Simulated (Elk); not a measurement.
## Dielectric function and optical constants of PbI2

Wanted: where PbI2 starts to absorb, how strongly, and its refractive index.

Calculated with Elk 11.2.3 (patched build); DFT, LDA, all-electron APW+lo, Dirac cores, scalar-relativistic bands, independent-particle optical response without local fields.

**1. The starting structure**

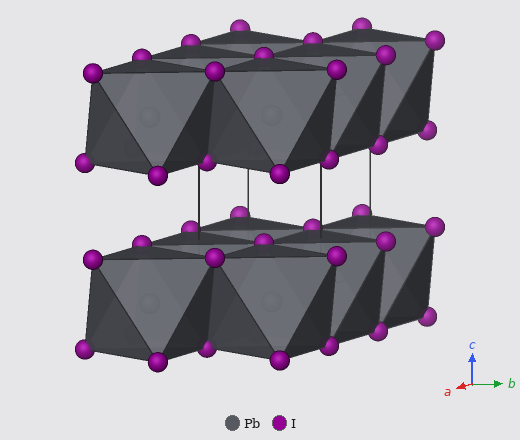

The cell as given, slightly off an axis (lead dark grey, iodine purple). 2×1×1 cells are drawn. Some periodic images of atoms are drawn too.

**2. Ground state**

First the ground state: is it a metal or has it a gap?

This step: DFT, LDA, all-electron APW+lo, Dirac cores, scalar-relativistic bands, ground state (Elk 11.2.3 (patched build)).

File elk.in:

```
tasks
  0
  120

xctype
  3

nempty
  9

lorbcnd
  .true.

rgkmax
  7.0

swidth
  0.0018375

maxscl
  100

epsengy
  1e-05

sppath
  './'

avec
  8.607702497629 0.000000000000 0.000000000000
  -4.303851248814 7.454489031165 0.000000000000
  0.000000000000 0.000000000000 13.184619171514

atoms
  2
  'Pb.in'
  1
  0.000000000000 0.000000000000 0.000000000000   0.000 0.000 0.000
  'I.in'
  2
  0.666666666667 0.333333333333 0.735000000000   0.000 0.000 0.000
  0.333333333333 0.666666666667 0.265000000000   0.000 0.000 0.000

ngridk
  9 9 4
```

Started as:

```sh
$ OMP_NUM_THREADS=4 elk
```

Numbers of over 12 decimals in the logs are rounded to 6 here.

Output:

```text
┌─────────────────────────┐
│ Elk code version 11.2.3 │
└─────────────────────────┘

All units are atomic (Hartree, Bohr, etc.)

┌─────────────────────────────────────────────────┐
│ Ground-state run starting from atomic densities │
└─────────────────────────────────────────────────┘

Lattice vectors :
   8.607702498       0.000000000       0.000000000
  -4.303851249       7.454489031       0.000000000
   0.000000000       0.000000000       13.18461917

Reciprocal lattice vectors :
  0.7299491716      0.4214363507      -0.000000000
   0.000000000      0.8428727014       0.000000000
   0.000000000      -0.000000000      0.4765541746

Unit cell volume      :    846.0045882
Brillouin zone volume :   0.2932019718

Muffin-tin inner radius fraction :   0.1000000000E-01

Nuclei treated as point charges

Species : 1 (Pb)
 parameters loaded from : Pb.in
 name : lead
 nuclear charge    :   -82.00000000
 electronic charge :    82.00000000
 atomic mass :    377702.4943
 muffin-tin radius :    2.800000000
 number of radial points in muffin-tin :    697
 inner part over the whole radius :   0.9993555083E-02
 number on inner part of muffin-tin    :    501
 approximate nuclear radius :   0.1047603524E-03
 number of mesh points to nuclear radius :    263
 atomic positions (lattice), magnetic fields (Cartesian) :
  1 :   0.00000000  0.00000000  0.00000000    0.00000000  0.00000000  0.00000000

Species : 2 (I)
 parameters loaded from : I.in
 name : iodine
 nuclear charge    :   -53.00000000
 electronic charge :    53.00000000
 atomic mass :    231332.6972
 muffin-tin radius :    2.600000000
 number of radial points in muffin-tin :    597
 inner part over the whole radius :   0.9964907323E-02
 number on inner part of muffin-tin    :    426
 approximate nuclear radius :   0.9002358621E-04
 number of mesh points to nuclear radius :    216
 atomic positions (lattice), magnetic fields (Cartesian) :
  1 :  -0.33333333  0.33333333 -0.26500000    0.00000000  0.00000000  0.00000000
  2 :   0.33333333 -0.33333333  0.26500000    0.00000000  0.00000000  0.00000000

Total number of atoms per unit cell :    3
Total muffin-tin volume :    239.1966759
 ratio of muffin-tin to unit cell volume :   0.2827368541

Spin treatment :
 spin-unpolarised

Number of Bravais lattice symmetries :   24
Number of crystal symmetries         :   12
Crystal has inversion symmetry
Real symmetric eigensolver will be used

k-point grid :      9     9     4
k-point offset :    0.000000000       0.000000000       0.000000000
k-point set is reduced with full crystal symmetry group
Total number of k-points :       43

Muffin-tin radius times maximum |G+k| :    7.000000000
 using average radius
Maximum |G+k| for APW functions       :    2.625000000
Maximum (1/2)|G+k|²                   :    3.445312500
Maximum |G| for potential and density :    12.00000000
Constant for pseudocharge density :    8
 order of it for each species :   15  15
 order of it for pair densities of each species (exact exchange by exxq0 0: 15) :   11   9
Radial integration step length :    1

G-vector grid sizes :     35    35    54
Number of G-vectors :    24687

Maximum angular momentum used for
 APW functions            :    8
 outer part of muffin-tin :    6
 inner part of muffin-tin :    2

Total nuclear charge    :   -188.0000000
Total core charge       :    140.0000000
Total valence charge    :    48.00000000
Total excess charge     :    0.000000000
Total electronic charge :    188.0000000

Effective Wigner radius, rₛ :    1.024177946

Number of empty states         :     27
Total number of valence states :     52
Total number of core states    :    140

Conduction state local-orbitals added automatically
Third-order local-orbitals added for an l without core states : F
Total number of local-orbitals :    192

Exchange-correlation functional :      3     0     0
 Perdew-Wang/Ceperley-Alder, Phys. Rev. B 45, 13244 (1992)
 gradient requirement :    0
 local density approximation (LDA)

Smearing type :    3
 Fermi-Dirac
Smearing width :   0.1837500000E-02
Effective electronic temperature (K) :    580.2366081

Mixing type :    3
 Broyden mixing, J. Phys. A: Math. Gen. 17, L317 (1984)

Kohn-Sham potential initialised from atomic data

┌──────────────────────────────┐
│ Self-consistent loop started │
└──────────────────────────────┘

┌─────────────────┐
│ Loop number : 1 │
└─────────────────┘

Energies :
 Fermi                       :    -0.30055513940299E-03
 sum of occupied eigenvalues :     -21636.962762045
 electron kinetic            :      39422.615432968
 core electron kinetic       :      38911.320465972
 Coulomb                     :     -73836.724590257
 Coulomb potential           :     -60078.432062932
 nuclear-nuclear             :     -2458.6417778960
 electron-nuclear            :     -82713.455261613
 Hartree                     :      11335.372449252
 Madelung                    :     -43797.508558791
 xc potential                :     -981.14613208129
 exchange                    :     -711.75550495024
 correlation                 :     -18.823057348110
 electron entropic           :    -0.41482248509905E-11
 total energy                :     -35144.687719587

Density of states at Fermi energy :   0.5450755832E-07
 (states/Hartree/unit cell)

Estimated indirect band gap :   0.8631938378E-01
 from k-point 32 to k-point 32
Estimated direct band gap   :   0.8631938378E-01
 at k-point 32

Charges :
 core                        :    140.0000000
 valence                     :    48.00000000
 interstitial                :    5.938138071
 muffin-tins (core leakage)
  species : 1 (Pb)
   atom 1                    :    80.02049367     (  0.1228568451E-02)
  species : 2 (I)
   atom 1                    :    51.02068413     (  0.2005645147E-03)
   atom 2                    :    51.02068413     (  0.2005645147E-03)
 total in muffin-tins        :    182.0618619
 total calculated charge     :    187.9980354
 total charge                :    188.0000000
 error                       :   0.1964579398E-02

┌─────────────────┐
│ Loop number : 2 │
└─────────────────┘

Energies :
 Fermi                       :     0.65198701660155E-03
 sum of occupied eigenvalues :     -21636.854723286
 electron kinetic            :      39422.192619101
 core electron kinetic       :      38911.013205158
 Coulomb                     :     -73836.751071484
 Coulomb potential           :     -60078.359484253
 nuclear-nuclear             :     -2458.6417778960
 electron-nuclear            :     -82713.579598991
 Hartree                     :      11335.470305403
 Madelung                    :     -43797.571329358
 xc potential                :     -980.68785813372
 exchange                    :     -711.75574050935
 correlation                 :     -18.823033311645
 electron entropic           :    -0.41510750827458E-11
 total energy                :     -35145.137226205

Density of states at Fermi energy :   0.5451620024E-07
 (states/Hartree/unit cell)

Estimated indirect band gap :   0.8606925951E-01
 from k-point 32 to k-point 32
Estimated direct band gap   :   0.8606925951E-01
 at k-point 32

Charges :
 core                        :    140.0000000
 valence                     :    48.00000000
 interstitial                :    5.940001473
 muffin-tins (core leakage)
  species : 1 (Pb)
   atom 1                    :    80.02411925     (  0.1227512251E-02)
  species : 2 (I)
   atom 1                    :    51.01793964     (  0.2005740744E-03)
   atom 2                    :    51.01793964     (  0.2005740744E-03)
 total in muffin-tins        :    182.0599985
 total calculated charge     :    187.9980366
 total charge                :    188.0000000
 error                       :   0.1963391936E-02

RMS change in Kohn-Sham potential (target) :   0.8592046559E-01 (  0.1000000000E-05)
Absolute change in total energy (target)   :   0.4495066174     (  0.1000000000E-04)

[... 13 loops left out ...]

┌──────────────────┐
│ Loop number : 16 │
└──────────────────┘

Energies :
 Fermi                       :     0.103773
 sum of occupied eigenvalues :     -21620.933164601
 electron kinetic            :      39424.660612982
 core electron kinetic       :      38912.466567821
 Coulomb                     :     -73838.109213129
 Coulomb potential           :     -60076.040953624
 nuclear-nuclear             :     -2458.6417778960
 electron-nuclear            :     -82718.581998203
 Hartree                     :      11339.114562970
 Madelung                    :     -43800.088736317
 xc potential                :     -969.55282395964
 exchange                    :     -711.77766630201
 correlation                 :     -18.822424242753
 electron entropic           :    -0.45610755017612E-11
 total energy                :     -35144.048690691

Density of states at Fermi energy :   0.5934450906E-07
 (states/Hartree/unit cell)

Estimated indirect band gap :   0.7472535771E-01
 from k-point 32 to k-point 32
Estimated direct band gap   :   0.7472535771E-01
 at k-point 32

Charges :
 core                        :    140.0000000
 valence                     :    48.00000000
 interstitial                :    6.006440325
 muffin-tins (core leakage)
  species : 1 (Pb)
   atom 1                    :    80.17858846     (  0.1177672582E-02)
  species : 2 (I)
   atom 1                    :    50.90748561     (  0.1975002532E-03)
   atom 2                    :    50.90748561     (  0.1975002532E-03)
 total in muffin-tins        :    181.9935597
 total calculated charge     :    187.9981042
 total charge                :    188.0000000
 error                       :   0.1895770305E-02

RMS change in Kohn-Sham potential (target) :   0.1953014260E-07 (  0.1000000000E-05)
Absolute change in total energy (target)   :   0.6557471352E-05 (  0.1000000000E-04)

Convergence targets achieved

┌──────────────────┐
│ Loop number : 17 │
└──────────────────┘

Energies :
 Fermi                       :     0.103773
 sum of occupied eigenvalues :     -21620.933168135
 electron kinetic            :      39424.660609726
 core electron kinetic       :      38912.466565470
 Coulomb                     :     -73838.109212342
 Coulomb potential           :     -60076.040952894
 nuclear-nuclear             :     -2458.6417778960
 electron-nuclear            :     -82718.581997393
 Hartree                     :      11339.114562947
 Madelung                    :     -43800.088735895
 xc potential                :     -969.55282496672
 exchange                    :     -711.77766628768
 correlation                 :     -18.822424242987
 electron entropic           :    -0.45610762952891E-11
 total energy                :     -35144.048693147

Density of states at Fermi energy :   0.5934450846E-07
 (states/Hartree/unit cell)

Estimated indirect band gap :   0.7472536071E-01
 from k-point 32 to k-point 32
Estimated direct band gap   :   0.7472536071E-01
 at k-point 32

Charges :
 core                        :    140.0000000
 valence                     :    48.00000000
 interstitial                :    6.006440306
 muffin-tins (core leakage)
  species : 1 (Pb)
   atom 1                    :    80.17858847     (  0.1177672582E-02)
  species : 2 (I)
   atom 1                    :    50.90748561     (  0.1975002544E-03)
   atom 2                    :    50.90748561     (  0.1975002544E-03)
 total in muffin-tins        :    181.9935597
 total calculated charge     :    187.9981042
 total charge                :    188.0000000
 error                       :   0.1895770302E-02

┌──────────────────────────────┐
│ Self-consistent loop stopped │
└──────────────────────────────┘

Warning : core states of species 1 leak from the muffin-tin :   0.1177672582E-02

Warning : core states of species 2 leak from the muffin-tin :   0.1975002544E-03

Wrote STATE.OUT
```

Run time: 15 s. Hardware: 4 threads of Arm Neoverse V2, shared host; peak memory 0.16 GiB.

Read-outs, printed or worked out from the files:

- total energy: -35144 Ha
- Fermi energy: 2.824 eV
- DOS at the Fermi level: 2.18e-9 states/eV/cell
- gap on the k-mesh: 2.033 eV
- direct gap on the mesh: 2.033 eV

There is a gap, 2.03 eV on this mesh (points off the mesh can give less), so no carriers' term is needed.

**3. Independent particles**

The spectrum is a sum over vertical transitions between filled and empty bands at the fixed density, so many empty bands are needed.

This step: DFT, LDA, all-electron APW+lo, Dirac cores, scalar-relativistic bands, independent-particle optical response without local fields (Elk 11.2.3 (patched build)).

Changes to elk.in since step 2:

```diff
@@ -1,4 +1,7 @@
 tasks
-  0
-  120
+  121
+
+optcomp
+  1 1
+  3 3
 
@@ -17,9 +20,7 @@
 swidth
-  0.0018375
+  0.0055124
 
-maxscl
-  100
-
-epsengy
-  1e-05
+wplot
+  400 100 0
+  0.0 0.58799
```

Started as:

```sh
$ OMP_NUM_THREADS=4 elk
```

Output:

```text
┌─────────────────────────────────┐
│ Elk code version 11.2.3 started │
└─────────────────────────────────┘

┌────────────────────┐
│ Current task : 121 │
└────────────────────┘

Info(dielectric):
 dielectric tensor written to EPSILON_ij.OUT
 optical conductivity written to SIGMA_ij.OUT
 for components
  i = 1, j = 1
  i = 3, j = 3

┌──────────────────┐
│ Elk code stopped │
└──────────────────┘
```

Run time: 1.5 s. Hardware: 4 threads; peak memory 0.05 GiB; 6.4 s of CPU time.

Numbers from this step:

| Item | Value |
| --- | --- |
| electronic dielectric constant ε∞, mean over x, y and z (by symmetry where fewer were run) | 7.497 |

The Im ε has structure finer than the step of the table below, so its rows give means over 1 eV, whole bins alone (the curve runs from 0 to 16.0 eV). Peaks (eV: height): E ∥ x 4.1: 17.9, 7.5: 5.19; E ∥ z 4.2: 19.3, 8.2: 4.46.

Sum at mesh points, not converged in k; values under the direct gap are tails of Lorentzian lines. The Im ε by photon energy; means over each step:

```
photon energy (eV)  E ∥ x  E ∥ z
                 1  0.146  0.125
                 2  0.643  0.635
                 3   7.92   4.83
                 4   14.9   15.1
                 5   5.93   7.90
                 6   2.47   2.05
                 7   3.15   2.02
                 8   3.69   4.15
                 9   2.58   3.25
                10   2.20   2.65
                11   2.03   1.88
                12   1.24   1.16
                13  0.694  0.663
                14  0.566  0.539
                15  0.603  0.549
```

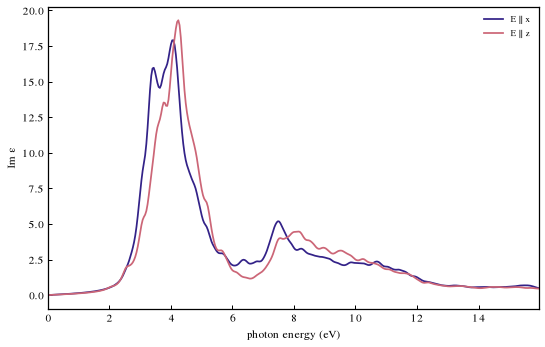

Im ε against photon energy.

The reflectivity at normal incidence has structure finer than the step of the table below, so its rows give means over 1 eV, whole bins alone (the curve runs from 0 to 16.0 eV). Peaks (eV: height): E ∥ x 4.3: 55.2, 7.8: 32.5, 12.2: 41.7; E ∥ z 5.4: 59.9, 12.1: 46.2.

Sum at mesh points, not converged in k. Reflectivity at normal incidence against photon energy; means over each step:

```csv
photon energy (eV),E ∥ x (%),E ∥ z (%)
1,23.1,21.9
2,27.2,25.6
3,38.4,33.7
4,49.1,46.0
5,50.6,55.3
6,29.4,42.9
7,17.7,11.3
8,30.4,25.2
9,27.9,28.4
10,24.9,31.5
11,30.0,35.4
12,38.7,41.4
13,34.8,37.1
14,23.5,26.0
15,14.7,18.1
```

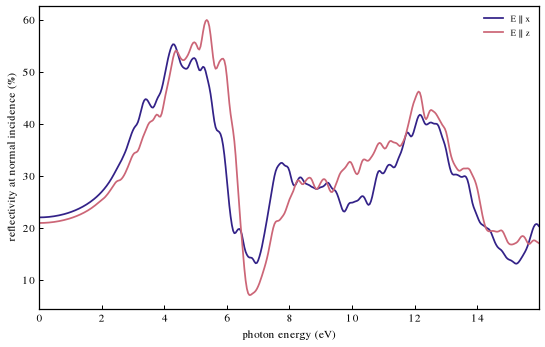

Reflectivity at normal incidence, plotted against photon energy.

The loss function −Im 1/ε at q → 0 has structure finer than the step of the table below, so its rows give means over 1 eV, whole bins alone (the curve runs from 0 to 16.0 eV). Peaks (eV: height): E ∥ x 6.1: 0.476, 14.5: 1.83; E ∥ z 6.5: 0.840.

Sum at mesh points, not converged in k; values under the direct gap are tails of Lorentzian lines. Table of loss function −Im 1/ε at q → 0 by energy loss; means over each step:

```csv
energy loss (eV),E ∥ x,E ∥ z
1,0.00216,0.00212
2,0.00575,0.00678
3,0.0248,0.0233
4,0.0605,0.0504
5,0.133,0.0952
6,0.368,0.373
7,0.286,0.372
8,0.272,0.227
9,0.373,0.304
10,0.444,0.344
11,0.439,0.415
12,0.541,0.525
13,1.06,1.03
14,1.69,1.71
15,1.61,1.81
```

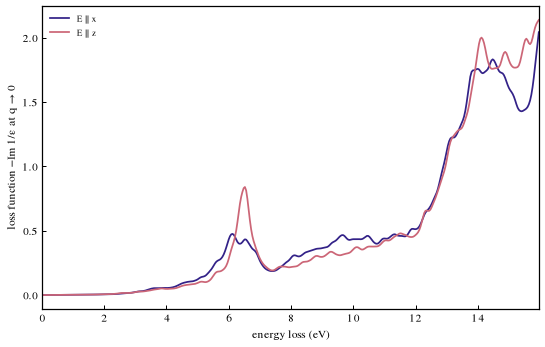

Loss function −Im 1/ε at q → 0, plotted against energy loss.

From ε follow the optical constants at some laser and lamp lines:

```csv
wavelength (nm),n x,k x,R (%) x,1/α x,n z,k z,R (%) z,1/α z
1064,2.87,0.030,23.3,2.8 µm,2.78,0.027,22.1,3.2 µm
633,3.13,0.078,26.6,646 nm,3.01,0.083,25.1,606 nm
450,3.80,0.433,34.5,83 nm,3.43,0.333,30.5,108 nm
405,4.09,1.029,39.3,31 nm,3.69,0.692,34.4,47 nm
365,3.97,2.002,44.7,15 nm,3.91,1.158,38.5,25 nm
308,3.20,2.785,49.6,8.8 nm,3.69,2.204,45.0,11 nm
193,1.16,1.050,19.6,15 nm,0.72,0.853,21.7,18 nm
```

Below the direct gap, k and the depth come from the tails of the Lorentzian lines, not from transitions.

**4. What came out**

* electronic dielectric constant ε∞, mean over x, y and z (by symmetry where fewer were run) (independent particles): 7.50

At this level (LDA, independent particles) PbI2 has a mean ε∞ = 7.50 and n = 2.81 at 1550 nm (E ∥ x). On the mesh the gap is 2.03 eV and the least direct gap 2.03 eV. The static values by axis are 7.64 (x), 7.20 (z). Excitons and phonon-assisted transitions are missing, and so are local fields; LDA gaps are as a rule too small, which pulls the onset down and ε∞ up, while the missing spin-orbit coupling works the other way with such heavy atoms. Spin-orbit coupling is left out although heavy atoms are present. The sum runs over mesh points 0.23 Å⁻¹ apart with no interpolation, so peaks are partly noise of the mesh and static values carry its error. Besides steps told in other documents, this task had 2 steps that ran out of time; those not told in a step above aren't shown.

[Machine, clock and banner lines and Python warnings are left out of the logs.]

[Logs are printed without paths, hosts, clocks, repeated set-up lines and the standing remarks that a program may print on its own settings, such as how far it seeks lower states.]

[Hosts, paths, dates, database ids (printed as entryN), source tags and the programs' standing remarks are cut or masked in the printed files.]
